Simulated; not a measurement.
**Run report: Eu2I2O, single-point calculation (part 1 of 2)**

The run: single-point calculation of Eu2I2O (10 atoms in the cell). Method and program: DFT, r2SCAN, plane waves, PAW, Ueff = 6 eV on Eu f, spin-polarised.

The structure derives from a Materials Project entry. Figures and captions count atoms from 1; the log counts them from 0 in places.

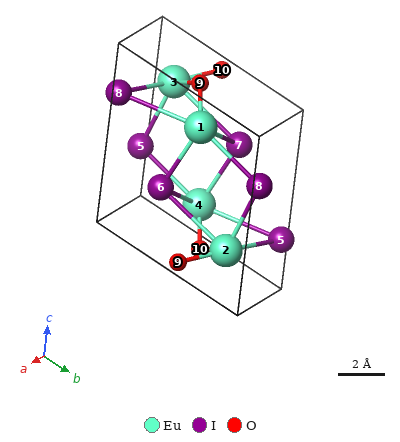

The input geometry (ball-and-stick view of the reduced cell, seen slightly off an axis; atoms are numbered from 1 in the order of the input). An atom can appear more than once, as a periodic image.

The input
```yaml
crystal:
  lattice:
    - [7.4193496361, -3.2005786041, 0.0001009957]
    - [7.4193496361, 3.2005786041, 0.0001009957]
    - [-3.8054650822, 0.0, 6.4811343066]
  atoms:
    - { symbol: Eu, position: [0.910476547, 0.910476547, 0.5838608357], spin: 7.36 }
    - { symbol: Eu, position: [0.5894841426, 0.5894841426, 0.7627864249], spin: 7.36 }
    - { symbol: Eu, position: [0.4105158574, 0.4105158574, 0.2372135751], spin: 7.36 }
    - { symbol: Eu, position: [0.089523453, 0.089523453, 0.4161391643], spin: 7.36 }
    - { symbol: I, position: [0.1490720817, 0.1490720817, 0.9993963343] }
    - { symbol: I, position: [0.6490929365, 0.6490929365, 0.2986365015] }
    - { symbol: I, position: [0.3509070635, 0.3509070635, 0.7013634985] }
    - { symbol: I, position: [0.8509279183, 0.8509279183, 0.0006036657] }
    - { symbol: O, position: [0.2499397023, 0.7500602977, 0.5] }
    - { symbol: O, position: [0.7500602977, 0.2499397023, 0.5] }
basis:
  ecutwfc: 500
kpoints:
  mp_grid: { grid: [6, 6, 6] }
hamiltonian:
  xc: r2scan
  hubbard: { sites: [{ species: Eu, l: f, u_eff: 6.0 }], double_counting: fll }
scf:
  occupations: { method: gaussian, width: 0.05 }
  lower_state_search: "off"
output:
  forces: true
  eigenvalues: true
  stress: true
magnetization:
  spin_polarized: true
```

Launched with:
```bash
dft run input.yaml --threads 8 --pin off --max-ram 14336MiB --backend cpu --events-out ev --progress --plain --runs-dir out
```

Output
```
Eu: projections on atomic orbitals take those of the free atom [Kr 4d10] 4f7 5s2 5p6 5d0 6s2, of charge +0.00 (hamiltonian.pseudopotentials.projection_atoms); the dataset's partial waves leave at most 1.0e-3 of an orbital's norm unspanned inside its sphere
I: projections on atomic orbitals take those of the free atom [Kr] 4d10 5s2 5p5, of charge +0.00 (hamiltonian.pseudopotentials.projection_atoms); the dataset's partial waves leave at most 9.4e-6 of an orbital's norm unspanned inside its sphere
O: projections on atomic orbitals take those of the free atom [He] 2s2 2p4, of charge +0.00 (hamiltonian.pseudopotentials.projection_atoms); the dataset's partial waves leave at most 1.9e-8 of an orbital's norm unspanned inside its sphere
Engine: dft, x86_64-unknown-linux-gnu
Pseudopotentials: kind: paw
Pseudopotential: Eu, paw, valence charge 17, recommended cutoff 500 eV (meta_gga), Eu.paw
Pseudopotential: I, paw, valence charge 17, recommended cutoff 500 eV (meta_gga), I.paw
Pseudopotential: O, paw, valence charge 6, recommended cutoff 500 eV (meta_gga), O.paw
Functional definition: r2SCAN
  parameter k0 = 0.174
  parameter k1 = 0.065
  parameter a1 = 4.9479
  exchange = r2scan_x(k0 = k0, k1 = k1, a1 = a1)
  correlation = r2scan_c
Crystal: 10 atoms, lattice volume = 307.807 Å³
Basis set: ecut = 500 eV, 7785 PW (Γ), exchange–correlation on 240×240×240 points (64 copies of the dense FFT grid, shifted against one another)
Bands: 107, of which v1, the nominal top of the filled ones, is band 74 counted from 1 (73 counted from 0)
Symmetry: 4 space group operations
Space group: C2/m (ITA 12), of the structure as read, at distance tolerance 6.8e-5 Å
Magnetic group: BNS 12.58 (UNI 65), of the structure as read, at distance tolerance 6.8e-5 Å
k-points: 68 of 216
Non-local potential: Eu, projectors of the file, l = 0: 3, l = 1: 2, l = 2: 2, l = 3: 3
Non-local potential: I, projectors of the file, l = 0: 2, l = 1: 2, l = 2: 2, l = 3: 2
Non-local potential: O, projectors of the file, l = 0: 2, l = 1: 2, l = 2: 1
PAW form: soft (Blöchl's): semilocal exchange-correlation on the pseudo side does not see the compensation charge
PAW frozen core: Eu, regenerated for the run's functional (the file was generated under x = pbe(κ = 0.804, μ = 0.2195149727645171), c = pbe(β = 0.06672455060314922))
PAW frozen core: I, regenerated for the run's functional (the file was generated under x = pbe(κ = 0.804, μ = 0.2195149727645171), c = pbe(β = 0.06672455060314922))
PAW frozen core: O, regenerated for the run's functional (the file was generated under x = pbe(κ = 0.804, μ = 0.2195149727645171), c = pbe(β = 0.06672455060314922))
PAW one-centre angular grid: Eu, 2702 points (default); XC on 160 Gauss nodes
PAW one-centre angular grid: I, 590 points (default); XC on 160 Gauss nodes
PAW one-centre angular grid: O, 302 points (default); XC on 160 Gauss nodes
Initial density: superposition of atomic densities (chi_scale 0.1, normalization cell, long waves kept (reshape's long-wave potential 0.21 eV rms))
Starting moments: Σ|m| = 29.44 μB on 4 of 10 sites
Initial wavefunctions: pseudopotential atomic-orbital guess
Functional: x = r2scan, c = r2scan; τ floored in thin density (d = 2e-4 eV/Å³)
SCF iter   1: F=-66376.683604 eV  HF=-66374.983613 eV  |F-HF|=1.70e0  |Δ(HF+E_count)|=         —  Δρ=2.32e-1 (↑2.32e-1 ↓1.72e-1)  dr2=2.14e1  dr2_τ=1.63e0  dr2_m=1.14e2  M=28.000 μB ∫|m|=29.390 μB  β_m=1.00  ethr=3.10e-3  ⟨swp⟩=6.5  Hψ=62639  notcnv=0  defer=2
preconditioner: auto → Resta (q_TF=auto, 2.415 Å⁻¹)  ε∞=3.8  [insulator: Δε(μ)=2.111 eV  Ē_g=11.808 eV  σ=0.050 eV  W_gap=1.00  n_scr=68 (ndim 8)  ℏωp=19.6 eV  f_vac=0.001  D(μ)=0.00/eV (n_scr^D=0)  ε∞_Penn≈3.8]
spin=Collinear: Resta preconditioning applied to the charge; magnetization (m = ρ↑ − ρ↓) channel mixes plain (no charge-response kernel on spin).
SCF iter   2: F=-66382.998477 eV  HF=-66345.155264 eV  |F-HF|=3.78e1  |Δ(HF+E_count)|=    2.98e1  Δρ=5.10e-2 (↑5.10e-2 ↓2.09e-2)  dr2=6.19e0  dr2_τ=2.64e-1  dr2_m=3.13e0  M=28.000 μB ∫|m|=28.875 μB  β_m=1.00  ethr=3.10e-3  ⟨swp⟩=5.2  Hψ=34487  notcnv=0  defer=2037  κ⁻¹=1.0e0(r=1)
SCF iter   3: F=-66385.208910 eV  HF=-66356.176449 eV  |F-HF|=2.90e1  |Δ(HF+E_count)|=    1.10e1  Δρ=1.15e-2 (↑1.15e-2 ↓8.19e-3)  dr2=9.67e-1  dr2_τ=3.17e-2  dr2_m=3.86e-2  M=28.000 μB ∫|m|=28.735 μB  β_m=1.00  ethr=3.10e-3  ⟨swp⟩=5.4  Hψ=30875  notcnv=0  defer=2005  κ⁻¹=9.0e-3(r=2)
SCF iter   4: F=-66386.445509 eV  HF=-66370.152036 eV  |F-HF|=1.63e1  |Δ(HF+E_count)|=    1.40e1  Δρ=3.81e-3 (↑3.81e-3 ↓3.62e-3)  dr2=1.28e-1  dr2_τ=1.30e-2  dr2_m=2.45e-2  M=28.000 μB ∫|m|=28.683 μB  β_m=0.30  ethr=6.53e-4  ⟨swp⟩=5.2  Hψ=31119  notcnv=0  defer=2015  κ⁻¹=4.5e-3(r=3)
SCF iter   5: F=-66387.116511 eV  HF=-66379.376923 eV  |F-HF|=7.74e0  |Δ(HF+E_count)|=    9.22e0  Δρ=5.98e-3 (↑5.98e-3 ↓4.46e-3)  dr2=2.81e-2  dr2_τ=9.70e-3  dr2_m=6.71e-2  M=28.000 μB ∫|m|=28.662 μB  β_m=0.30  ethr=8.63e-5  ⟨swp⟩=5.0  Hψ=29168  notcnv=0  defer=1987  κ⁻¹=5.3e-4(r=4)
SCF iter   6: F=-66387.441958 eV  HF=-66383.145538 eV  |F-HF|=4.30e0  |Δ(HF+E_count)|=    3.77e0  Δρ=5.74e-3 (↑5.74e-3 ↓4.71e-3)  dr2=8.24e-3  dr2_τ=6.81e-3  dr2_m=7.47e-2  M=28.000 μB ∫|m|=28.647 μB  β_m=0.30  ethr=1.90e-5  ⟨swp⟩=4.3  Hψ=29349  notcnv=0  defer=1967  κ⁻¹=6.3e-5(r=5)
SCF iter   7: F=-66387.633426 eV  HF=-66385.337600 eV  |F-HF|=2.30e0  |Δ(HF+E_count)|=    2.19e0  Δρ=4.82e-3 (↑4.27e-3 ↓4.82e-3)  dr2=9.55e-4  dr2_τ=5.45e-3  dr2_m=5.83e-2  M=28.000 μB ∫|m|=28.639 μB  β_m=0.30  ethr=5.57e-6  ⟨swp⟩=3.2  Hψ=30993  notcnv=0  defer=1957  κ⁻¹=5.8e-6(r=6)
SCF iter   8: F=-66387.722816 eV  HF=-66386.566124 eV  |F-HF|=1.16e0  |Δ(HF+E_count)|=    1.23e0  Δρ=4.77e-3 (↑4.77e-3 ↓4.01e-3)  dr2=2.63e-3  dr2_τ=3.27e-3  dr2_m=5.42e-2  M=28.000 μB ∫|m|=28.634 μB  β_m=0.30  ethr=6.45e-7  ⟨swp⟩=3.7  Hψ=32535  notcnv=0  defer=1959  κ⁻¹=3.1e-6(r=7)
SCF iter   9: F=-66387.779105 eV  HF=-66387.183209 eV  |F-HF|=5.96e-1  |Δ(HF+E_count)|=   6.17e-1  Δρ=3.68e-3 (↑3.68e-3 ↓3.53e-3)  dr2=4.37e-5  dr2_τ=2.41e-3  dr2_m=3.67e-2  M=28.000 μB ∫|m|=28.632 μB  β_m=0.30  ethr=6.45e-7  ⟨swp⟩=3.0  Hψ=26520  notcnv=0  defer=1957  κ⁻¹=3.1e-7(r=8)
SCF iter  10: F=-66387.808725 eV  HF=-66387.494605 eV  |F-HF|=3.14e-1  |Δ(HF+E_count)|=   3.11e-1  Δρ=3.02e-3 (↑2.98e-3 ↓3.02e-3)  dr2=4.72e-5  dr2_τ=1.65e-3  dr2_m=2.54e-2  M=28.000 μB ∫|m|=28.632 μB  β_m=1.20  ethr=2.95e-8  ⟨swp⟩=4.4  Hψ=35530  notcnv=0  defer=1957
Mixer restart at iter 10: flushing history
spin-set hold released at iteration 10 (site moments contracting): the magnetisation degrees of freedom join the quasi-Newton model from the next iteration; the mixer history was flushed
SCF iter  11: F=-66387.838096 eV  HF=-66387.746646 eV  |F-HF|=9.15e-2  |Δ(HF+E_count)|=   2.52e-1  Δρ=4.87e-4 (↑4.87e-4 ↓4.62e-4)  dr2=4.66e-5  dr2_τ=6.92e-4  dr2_m=6.20e-4  M=28.000 μB ∫|m|=28.637 μB  β_m=1.20  ethr=2.95e-8  ⟨swp⟩=4.7  Hψ=42502  notcnv=0  defer=1957  κ⁻¹=1.0e0(r=1)
SCF iter  12: F=-66387.842375 eV  HF=-66387.806370 eV  |F-HF|=3.60e-2  |Δ(HF+E_count)|=   5.97e-2  Δρ=1.49e-4 (↑1.49e-4 ↓1.35e-4)  dr2=2.95e-5  dr2_τ=2.82e-5  dr2_m=4.75e-5  M=28.000 μB ∫|m|=28.639 μB  β_m=1.20  ethr=2.95e-8  ⟨swp⟩=3.0  Hψ=27109  notcnv=0  defer=1957  κ⁻¹=3.4e-2(r=2)
SCF iter  13: F=-66387.843885 eV  HF=-66387.829542 eV  |F-HF|=1.43e-2  |Δ(HF+E_count)|=   2.32e-2  Δρ=1.03e-4 (↑1.03e-4 ↓9.35e-5)  dr2=1.50e-5  dr2_τ=7.78e-6  dr2_m=2.20e-5  M=28.000 μB ∫|m|=28.638 μB  β_m=1.20  ethr=1.99e-8  ⟨swp⟩=3.0  Hψ=25332  notcnv=0  defer=1957  κ⁻¹=8.1e-4(r=3)
SCF iter  14: F=-66387.844692 eV  HF=-66387.842244 eV  |F-HF|=2.45e-3  |Δ(HF+E_count)|=   1.27e-2  Δρ=5.87e-5 (↑5.87e-5 ↓4.39e-5)  dr2=3.96e-6  dr2_τ=1.90e-6  dr2_m=5.53e-6  M=28.000 μB ∫|m|=28.638 μB  β_m=1.20  ethr=1.01e-8  ⟨swp⟩=3.0  Hψ=25458  notcnv=0  defer=1957  κ⁻¹=3.0e-4(r=4)
SCF iter  15: F=-66387.844859 eV  HF=-66387.844887 eV  |F-HF|=2.75e-5  |Δ(HF+E_count)|=   2.64e-3  Δρ=2.23e-5 (↑2.23e-5 ↓1.62e-5)  dr2=2.05e-6  dr2_τ=4.87e-8  dr2_m=4.09e-8  M=28.000 μB ∫|m|=28.638 μB  β_m=1.20  ethr=2.68e-9  ⟨swp⟩=3.0  Hψ=27340  notcnv=0  defer=1957  κ⁻¹=1.6e-5(r=5)
SCF iter  16: F=-66387.844862 eV  HF=-66387.844893 eV  |F-HF|=3.15e-5  |Δ(HF+E_count)|=   6.46e-6  Δρ=2.04e-5 (↑2.04e-5 ↓1.44e-5)  dr2=1.64e-6  dr2_τ=4.25e-8  dr2_m=3.04e-8  M=28.000 μB ∫|m|=28.638 μB  β_m=1.20  ethr=1.38e-9  ⟨swp⟩=2.0  Hψ=17574  notcnv=0  defer=1957  κ⁻¹=1.3e-6(r=6)
SCF iter  17: F=-66387.844863 eV  HF=-66387.844863 eV  |F-HF|=5.79e-7  |Δ(HF+E_count)|=   3.03e-5  Δρ=3.31e-6 (↑3.31e-6 ↓2.97e-6)  dr2=5.40e-8  dr2_τ=3.92e-9  dr2_m=6.47e-9  M=28.000 μB ∫|m|=28.638 μB  β_m=1.20  ethr=6.76e-11  ⟨swp⟩=24.0  Hψ=127262  notcnv=0  κ⁻¹=7.7e-8(r=7)
SCF iter  18: F=-66387.844863 eV  HF=-66387.844861 eV  |F-HF|=2.03e-6  |Δ(HF+E_count)|=   1.59e-6  Δρ=2.45e-6 (↑1.33e-6 ↓2.45e-6)  dr2=1.77e-8  dr2_τ=2.86e-9  dr2_m=4.69e-9  M=28.000 μB ∫|m|=28.638 μB  β_m=1.20  ethr=3.65e-11  ⟨swp⟩=5.3  Hψ=44292  notcnv=0  κ⁻¹=7.4e-8(r=8)
SCF iter  19: F=-66387.844863 eV  HF=-66387.844863 eV  |F-HF|=6.26e-10  |Δ(HF+E_count)|=   2.24e-6  Δρ=6.66e-7 (↑6.52e-7 ↓6.66e-7)  dr2=3.83e-9  dr2_τ=7.91e-11  dr2_m=5.21e-11  M=28.000 μB ∫|m|=28.638 μB  ethr=1.19e-11  ⟨swp⟩=5.7  Hψ=44793  notcnv=0
SCF 1 converged in 19 iterations: F = -66387.844863 eV  dr2 = 3.83e-9
  greatest PAW one-centre occupation: 0.999 electrons in one spin orbital (limit 2), on the I atom at site 6 (counted from 0), in its partial waves of l = 2
```

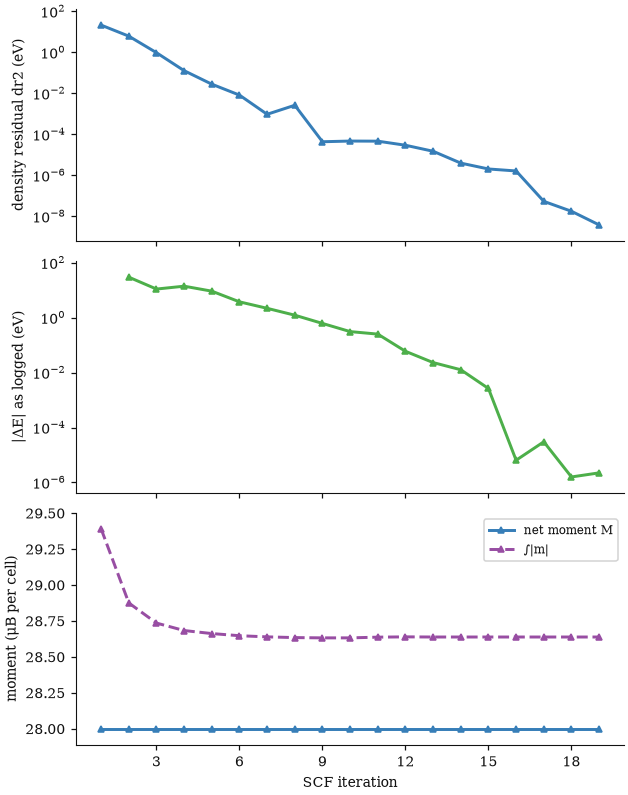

Convergence of the self-consistent field: density residual dr2, size of the energy change and magnetic moment against the SCF iteration. The residual comes down, with one marked jump up, by a factor of about 3, at step 8. The net moment stays at 28.0 μB per cell.

```
this state was not tested for a lower state beside it, because the mixer in use, unlike msr1, does not test its closes by its own steps (another_mixer; see scf.mixing.algorithm and scf.lower_state_search)
SCF converged after 19 iterations
Magnetization: 28.0000 μB (88.0000 up, 60.0000 down)
Absolute magnetization: 28.6396 μB (∫|ρ↑−ρ↓|, with the PAW one-centre terms)
Spin contamination: 0.0516 ħ² per cell (⟨S²⟩ above its minimum at these occupations)
Per-site moments (μB) at R_I (Å): [(6.723700259558529, 0.9734885824189564), (6.723830775422643, 0.9735709722843265), (6.723830775422642, 0.9735709722843267), (6.723700259558527, 0.9734885824189554), (-0.026400083909364096, 1.3737863795041207), (-0.026400898002644103, 1.373754960314203), (-0.026400898002645674, 1.3737549603142034), (-0.02640008390936398, 1.3737863795041203), (-0.0917271770472042, 0.9734885824189554), (-0.09172717704720482, 0.9734885824189554)]
Free energy (F): -66387.844863 eV
Harris-Foulkes:  -66387.844863 eV  (|F-HF|=6.26e-10)
Internal energy: -66387.844863 eV  (E = F + TS)
E sigma→0 (E₀):  -66387.844863 eV
Fermi energy:    9.054873 eV
```

The run behind this (10 atoms in its input) needed 87 s of wall time on 8 threads of Intel Xeon 6975P-C (Granite Rapids), with a peak memory of 6.4 GiB. The host was shared, so the time is rough. The program was a development build.
